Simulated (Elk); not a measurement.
# Energy of ScSi$_{2}$ along an even scaling of the cell

System: ScSi$_{2}$ (P6/mmm, 3 atoms in the cell).
Method: Kohn-Sham DFT of a periodic cell, EV93, APW+lo with extra local orbitals, no spin polarisation (Elk 11.2.3 (patched build)).

The 7 runs differ only in the geometry, by an even scaling of the cell at fixed fractional positions. The structure derives from an entry of the Crystallography Open Database.

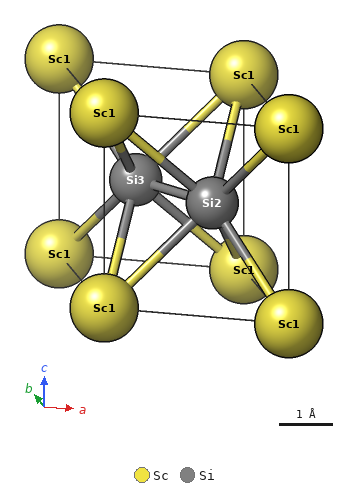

Figure 1. The structure of run 4 (ball-and-stick view of the cell of the calculation, seen at an oblique angle; atoms are numbered from 1 in the order of the input).

### Input of run 4
```
tasks
  0

xctype
  100 35 130

rgkmax
  8.0

gmaxvr
  16.0

lmaxapw
  10

lmaxo
  8

nrmtscf
  1.5

nxlo
  2

lorbcnd
  .true.

nempty
  8

epspot
  1e-06

epsengy
  1e-05

maxscl
  120

stype
  3

swidth
  0.001837466

tforce
  .true.

sppath
  './'

avec
  6.91639761613 0.00000000000 0.00000000000
  -3.45819880807 5.98977603834 0.00000000000
  0.00000000000 0.00000000000 7.31324010230

atoms
  2
  'Sc.in'
  1
  0.0000000000 0.0000000000 0.0000000000   0.000 0.000 0.000
  'Si.in'
  2
  0.6666666667 0.3333333333 0.5000000000   0.000 0.000 0.000
  0.3333333333 0.6666666667 0.5000000000   0.000 0.000 0.000

ngridk
  6 6 6
```

Command:
```bash
OMP_NUM_THREADS=4 elk
```

Run 2 differs from it as follows:
```diff
-  6.91639761613 0.00000000000 0.00000000000
-  -3.45819880807 5.98977603834 0.00000000000
-  0.00000000000 0.00000000000 7.31324010230
+  6.82292132467 0.00000000000 0.00000000000
+  -3.41146066234 5.90882319529 0.00000000000
+  0.00000000000 0.00000000000 7.21440041718
```

### Results, with one run withheld

```csv
run,volume per atom (Å³),"free energy per atom, from the lowest run given (meV)"
1,14.067,420.16
2,14.367,?
3,14.666,246.15
4,14.965,172.92
5,15.265,107.97
6,15.564,50.48
7,15.863,0.00
```

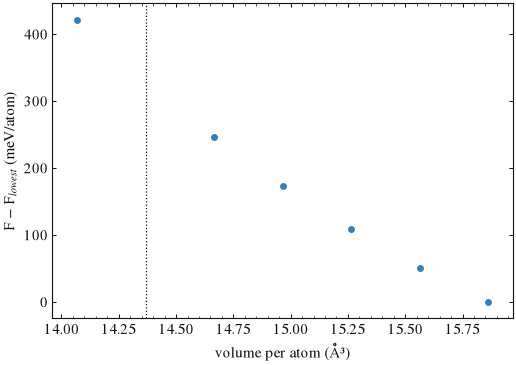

Figure 2. Free energy per atom of the runs given; the dotted line marks run 2.

Estimate the energy of run 2 from the others.

A cubic polynomial in V^(−2/3) (the Birch–Murnaghan form), fitted to the 6 runs given, misses them by at most 0.10 meV per atom. With x = V^(−2/3) − 0.16408 Å⁻², it reads F = 154.69 + 30685 x + 6.1046e+05 x² − 80015 x³ (meV per atom). At run 2 it gives 328.11 meV per atom, and the run itself gives 328.24. The fit has no minimum inside this range.

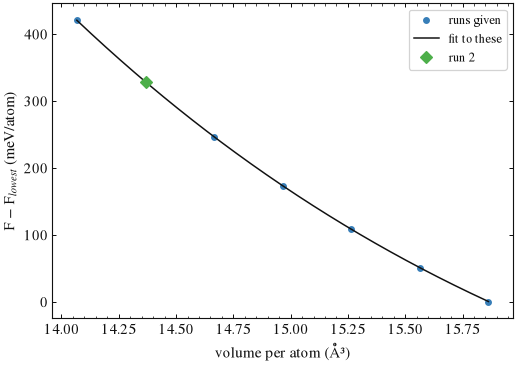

Figure 3. The fit and the withheld run.

### End of the output (run 2)
```
[...]
  species : 2 (Si)
   atom 1                    :    11.61921620     (  0.7698929725E-02)
   atom 2                    :    11.61921620     (  0.7698929725E-02)
 total in muffin-tins        :    41.82991126
 total calculated charge     :    48.98460818
 total charge                :    49.00000000
 error                       :   0.1539181970E-01

┌──────────────────────────────┐
│ Self-consistent loop stopped │
└──────────────────────────────┘

Warning : core states of species 2 leak from the muffin-tin :   0.7698929725E-02

Wrote STATE.OUT

Warning : forces can be off the total's slope at a low rgkmax or by a GGA

Forces :
 species :    1 (Sc)
  atom :    1
   Hellmann-Feynman          :    -0.00000000   -0.00000000    0.00000000
   IBS                       :     0.00000000    0.00000000    0.00000000
   total force               :     0.00000000    0.00000000    0.00000000
   total magnitude           :     0.00000000
 species :    2 (Si)
  atom :    1
   Hellmann-Feynman          :     0.00000000   -0.00000000    0.00000000
   IBS                       :    -0.00000000    0.00000000    0.00000000
   total force               :    -0.00000000    0.00000000    0.00000000
   total magnitude           :     0.00000000
  atom :    2
   Hellmann-Feynman          :    -0.00000000    0.00000000    0.00000000
   IBS                       :     0.00000000   -0.00000000    0.00000000
   total force               :     0.00000000   -0.00000000    0.00000000
   total magnitude           :     0.00000000
```

Warnings of the run: core states of species 2 leak from the muffin-tin; forces can be off the total's slope: 2 to 8 per cent in diamond at rgkmax 7 and under, 4e-4 Ha/bohr in iron by PBE: check them with a larger rgkmax.

Cost: 7 timed runs behind this (EV93 equation of state; inputs of 3 atoms) took 41 to 45 s of wall time each (median 43 s), on 4 threads of Arm Neoverse N1. The hosts were shared with other jobs.
